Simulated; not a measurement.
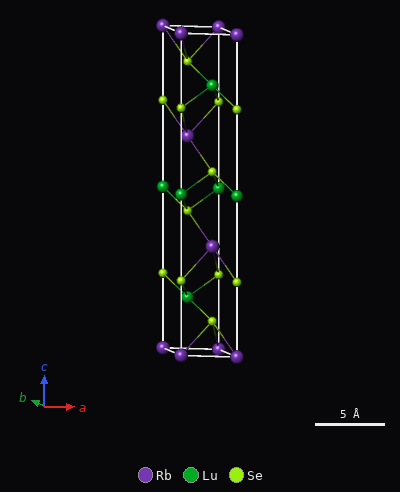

Figure 1. The structure (ball-and-stick view of the cell 3 times as large as that of the calculation, set on its symmetry axes, seen slightly off an axis). An atom can appear more than once, as a periodic image. Near neighbours in the periodic cell (some may lie outside the picture): Rb has 6 Se at 3.38 Å; Lu has 6 Se at 2.84 Å; Se has 3 Lu at 2.84 Å and 3 Rb at 3.38 Å.

Run report: RbLuSe$_{2}$, single-point calculation

RbLuSe$_{2}$ (R-3m, 4 atoms in the cell), computed with DFT PBE, scalar-relativistic, plane waves, PAW, no spin polarisation.

The structure derives from an entry of the Crystallography Open Database.

### Input file
```yaml
crystal:
  lattice:
    - [-2.0647, 3.5761653024, 0.0]
    - [-4.1294, 0.0, 0.0]
    - [-2.0647, 1.1920551008, 7.8713333333]
  atoms:
    - { symbol: Rb, position: [0.0, 0.0, 0.0] }
    - { symbol: Lu, position: [0.5, 0.5, 0.5] }
    - { symbol: Se, position: [0.76821, 0.76821, 0.69537] }
    - { symbol: Se, position: [0.23179, 0.23179, 0.30463] }
basis:
  ecutwfc: 500
  fft_grid_basis: typed
kpoints:
  mp_grid: { grid: [9, 9, 8] }
hamiltonian:
  xc: pbe
  pseudopotentials: { kind: paw }
scf:
  occupations: { method: gaussian, width: 0.05 }
  n_extra_bands: 6
output:
  forces: true
  stress: false
  eigenvalues: true
  bader: false
  write_density: false
  volumetric_format: npy
  band_densities:
    - { e_range: [-1.57, -0.96] }
    - { e_range: [0.96, 1.57] }
    - { e_range: [-4.62, -3.39] }
    - { e_range: [-3.39, -2.18] }
    - { e_range: [-4.63, -0.94] }
    - { e_range: [-5.3, -5.19] }
    - { e_range: [-11.58, -10.92] }
  dos:
    e_range: [-30, 8]
    de: 0.02
    method: { smearing: { sigma: 0.03, scheme: gaussian } }
    projected: { site_lists: { Lu: [Lu], Rb: [Rb], Se: [Se] } }
checkpoint:
  read: start.run
  write: ck
  compress: false
  write_wavefunctions: false
  write_every: 100000
```

Launched with:
```bash
dft run input.yaml --threads 1 --pin off --max-ram 2560MiB --backend cpu --events-out ev --progress --plain --runs-dir out
```

### The program's output
```
Warning: crystal.symmetry: narrowed to the stabiliser of the k-point mesh — unitary ops 12 → 4; excluded 8 operations that carry a point of the 9×9×8 mesh (shift [0, 0, 0]) off the mesh (the run samples exactly the mesh kpoints.mp_grid names, as under crystal.symmetry.detect: false, and its converged state has the mesh's symmetry, not the crystal's; ε∞, the Born charges and the force constants of a linear response (`dielectric:` by the response, `phonons.method: dfpt`) are averaged over those of the crystal's operations that the state keeps within a tolerance, where `mesh_tensors`, `unaveraged_element` or `gamma_mean_max_change_ev_ang2` stands beside them; a row that `dielectric.field_direction` solves alone is averaged likewise, with nothing beside; a Γ-centred mesh of equal divisions is mapped onto itself by every operation and keeps the whole group, as does a half-shifted one under kpoints.further_shifts: images)
Lu: projections on atomic orbitals take those of the free atom [Kr 4d10] 4f14 5s2 5p6 5d1 6s2, of charge +0.00 (hamiltonian.pseudopotentials.projection_atoms); the dataset's partial waves leave at most 5.1e-5 of an orbital's norm unspanned inside its sphere
scf.n_extra_bands = 6 over 33 filled bands (N_el = 66.0): the run solves 39 bands
Engine: dft, aarch64-unknown-linux-gnu
Pseudopotentials: kind: paw
Pseudopotential: Rb, paw, valence charge 9, recommended cutoff 420 eV (normal), Rb.paw
Pseudopotential: Lu, paw, valence charge 25, recommended cutoff 420 eV (normal), Lu.paw
Pseudopotential: Se, paw, valence charge 16, recommended cutoff 420 eV (normal), Se.paw
Functional definition: PBE
  parameter kappa = 0.804
  parameter beta = 0.06672455060314922
  exchange = pbe_x(kappa = kappa, mu = beta*pi^2/3)
  correlation = pbe_c(beta = beta)
Crystal: 4 atoms, lattice volume = 116.239 Å³
Basis set: ecut = 500 eV, 2963 PW (Γ), exchange–correlation on 64×64×120 points (8 copies of the dense FFT grid, shifted against one another)
Bands: 39, of which v1, the nominal top of the filled ones, is band 33 counted from 1 (32 counted from 0)
Symmetry: 4 space group operations
k-points: 185 of 648
Non-local potential: Rb, projectors of the file, l = 0: 3, l = 1: 2, l = 2: 2
Non-local potential: Lu, projectors of the file, l = 0: 3, l = 1: 2, l = 2: 2, l = 3: 3
Non-local potential: Se, projectors of the file, l = 0: 2, l = 1: 2, l = 2: 3, l = 3: 1
PAW form: soft (Blöchl's): semilocal exchange-correlation on the pseudo side does not see the compensation charge
PAW one-centre angular grid: Rb, 110 points (default); XC on 64 Gauss nodes
PAW one-centre angular grid: Lu, 590 points (default); XC on 64 Gauss nodes
PAW one-centre angular grid: Se, 590 points (default); XC on 64 Gauss nodes
Initial density: read from a saved state, or passed on in memory by an earlier SCF of this step, an earlier step, the calling program or the single point that the run made first
Stability of the state it starts from, as read at its close in the unpolarized treatment: not read negative (Ritz values of 1 − χ₀K, real part plus size of imaginary part, from 1.1 to 1.7, by its mixing steps under the symmetry group of the SCF that read it)
Initial wavefunctions: pseudopotential atomic-orbital guess
Functional: x = pbe(κ = 0.804, μ = 0.2195149727645171), c = pbe(β = 0.06672455060314922)
iter 1 solved again at ethr=3.65e-8 eV; its pass at ethr=3.10e-3 eV (dr2=2.41e-5 eV) is discarded
SCF iter   1: F=—  HF=-28944.646403 eV  |F-HF|=—  |Δ(HF+E_count)|=         —  Δρ=6.15e-6  dr2=3.84e-8  ethr=3.65e-8  ⟨swp⟩=5.6  Hψ=62752  notcnv=0
preconditioner: auto → Resta (q_TF=auto, 2.483 Å⁻¹)  ε∞=5.5  [insulator: Δε(μ)=1.944 eV  Ē_g=9.722 eV  σ=0.050 eV  W_gap=1.00  n_scr=30 (ndim 8)  ℏωp=20.7 eV  f_vac=0.093  D(μ)=0.00/eV (n_scr^D=0)  ε∞_Penn≈5.5]
SCF iter   2: F=-28944.646404 eV  HF=-28944.646404 eV  |F-HF|=1.94e-8  |Δ(HF+E_count)|=   1.41e-6  Δρ=3.76e-6  dr2=2.03e-8  ethr=5.82e-11  ⟨swp⟩=10.3  Hψ=48254  notcnv=0
SCF 1 converged in 2 iterations: F = -28944.646404 eV  dr2 = 2.03e-8
  greatest PAW one-centre occupation: 1.000 electrons in one spin orbital (limit 2), on the Se atom at site 3 (counted from 0), in its partial waves of l = 2
SCF converged after 2 iterations
Free energy (F): -28944.646404 eV
Harris-Foulkes:  -28944.646404 eV  (|F-HF|=1.94e-8)
Internal energy: -28944.646404 eV  (E = F + TS)
E sigma→0 (E₀):  -28944.646404 eV
Fermi energy:    8.953007 eV
--- Per-component energies (eV) ---
  E_band       = -905.277293
  E_kinetic    = 850.803853
  E_local      = -15176.275191  (includes V_loc(G=0)·N_el)
  E_nonlocal   = -443.493674
  E_hartree    = 6851.123257
  E_xc         = -560.204614
  E_vxc        = -595.551011  (∫ρ·V_xc dr)
  E_paw        = -13813.213322  (= ΣΔE_a)
  E_vpaw       = 756.982870  (= ΣTr[D̂ρ^β])
  E_aug_tail   = -0.000406  (compensation charges beyond the density's cutoff)
  E_ewald      = -6653.386308
  E_smearing   = -0.000000  (= −TS)
  E_closure    = 0.000000  (closes the sum)
  Σ components = -28944.646404   (vs F -28944.646404, Δ=0.00e0)
--- Forces (eV/Å), atoms counted from 1 ---
  atom   1  Rb    -0.00000000     0.00000000     0.00000000
  atom   2  Lu     0.00000000    -0.00000000     0.00000000
  atom   3  Se    -0.00000028     0.00000016    -0.02242119
  atom   4  Se     0.00000028    -0.00000016     0.02242119
  max |Σ_I F_I| component: 3.47e-18 eV/Å
--- Band table (eV; the first three rows and the last of 185) ---
  k-point 0: bands = ["-47.5724", "-38.0712", "-38.0712", "-38.0711", "-38.0711", "-38.0663", "-38.0663", "-38.0661", "-38.0661", "-38.0650", "-38.0650", "-18.3527", "-18.2835", "-18.2105", "-18.2105", "-4.1301", "-3.7666", "-2.3180", "-2.3180", "-1.9976", "3.6806", "3.6806", "3.6940", "3.6991", "3.7145", "3.7145", "3.7366", "4.5731", "6.3338", "6.3338", "7.6359", "7.9815", "7.9815", "10.6655", "11.0735", "11.2361", "11.2361", "12.8786", "13.1707"]
  k-point 1: bands = ["-47.5724", "-38.0712", "-38.0712", "-38.0711", "-38.0711", "-38.0663", "-38.0663", "-38.0661", "-38.0661", "-38.0650", "-38.0650", "-18.3531", "-18.2831", "-18.2105", "-18.2105", "-4.1764", "-3.7002", "-2.3180", "-2.3180", "-2.0237", "3.6805", "3.6805", "3.6918", "3.6990", "3.7145", "3.7145", "3.7366", "4.6268", "6.3403", "6.3403", "7.4947", "7.9650", "7.9650", "10.8426", "11.0832", "11.2438", "11.2438", "12.8024", "13.2444"]
  k-point 2: bands = ["-47.5724", "-38.0712", "-38.0712", "-38.0711", "-38.0711", "-38.0663", "-38.0663", "-38.0661", "-38.0661", "-38.0650", "-38.0650", "-18.3540", "-18.2822", "-18.2105", "-18.2105", "-4.2549", "-3.5693", "-2.3180", "-2.3180", "-2.0903", "3.6804", "3.6804", "3.6871", "3.6989", "3.7145", "3.7145", "3.7366", "4.7692", "6.3566", "6.3566", "7.1743", "7.9253", "7.9253", "11.0676", "11.2625", "11.2625", "11.3030", "12.6702", "13.4478"]
  k-point 184: bands = ["-47.5710", "-38.0711", "-38.0711", "-38.0710", "-38.0709", "-38.0662", "-38.0662", "-38.0662", "-38.0660", "-38.0649", "-38.0648", "-18.3124", "-18.2864", "-18.2644", "-18.2338", "-3.6964", "-3.3687", "-2.5885", "-2.4487", "-2.3306", "3.6860", "3.6936", "3.7050", "3.7065", "3.7193", "3.7194", "3.7250", "4.5980", "5.3760", "6.3892", "6.4464", "6.6787", "6.7125", "10.6725", "12.2150", "12.3779", "12.7068", "13.6175", "14.1077"]
--- Band densities, each state counted as filled ---
  window                                       electrons  max residual (eV)  cut levels
  e_range: [-1.57, -0.96]                       0.922840             2.3e-6           0
  e_range: [0.96, 1.57]                         0.561728             4.7e-4           0
  e_range: [-4.62, -3.39]                       3.141975             2.3e-6           0
  e_range: [-3.39, -2.18]                       5.712963             2.4e-6           0
  e_range: [-4.63, -0.94]                      12.000000             2.4e-6           0
  e_range: [-5.3, -5.19]                       14.000000             2.2e-6           0
  e_range: [-11.58, -10.92]                     6.000000             2.2e-6           0
```

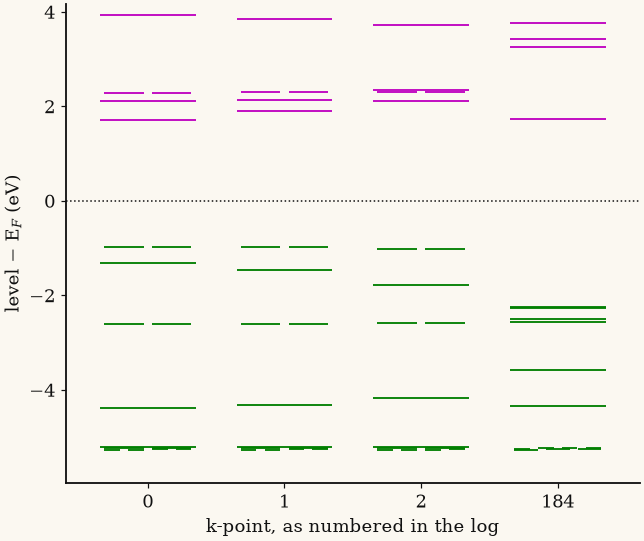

Figure 2. Kohn–Sham levels near the Fermi level (dotted) at the few k-points that the log prints; levels within 0.02 eV of each other stand side by side. Among these points the highest filled and lowest empty levels are 2.68 eV apart; the gap on the full mesh, 1.94 eV, has an edge at a point that isn't printed.

### Key numbers

| quantity | value |
| --- | --- |
| outcome | converged |
| space group (tolerance 0.01 Å) | R-3m (166) |
| electrons treated | 66 |
| free energy | −28944.6464 eV |
| Fermi energy | 8.953 eV |
| gap on the k-point mesh | 1.94 eV |
| largest force (length of the vector) | 0.022 eV/Å |
| hardware | 1 thread of Arm Neoverse N1, 98 GiB of memory available, shared host |
| wall time | 2 min |
| peak memory | 0.89 GiB |

The program warns: the k-point mesh lowers the symmetry that the run can use.
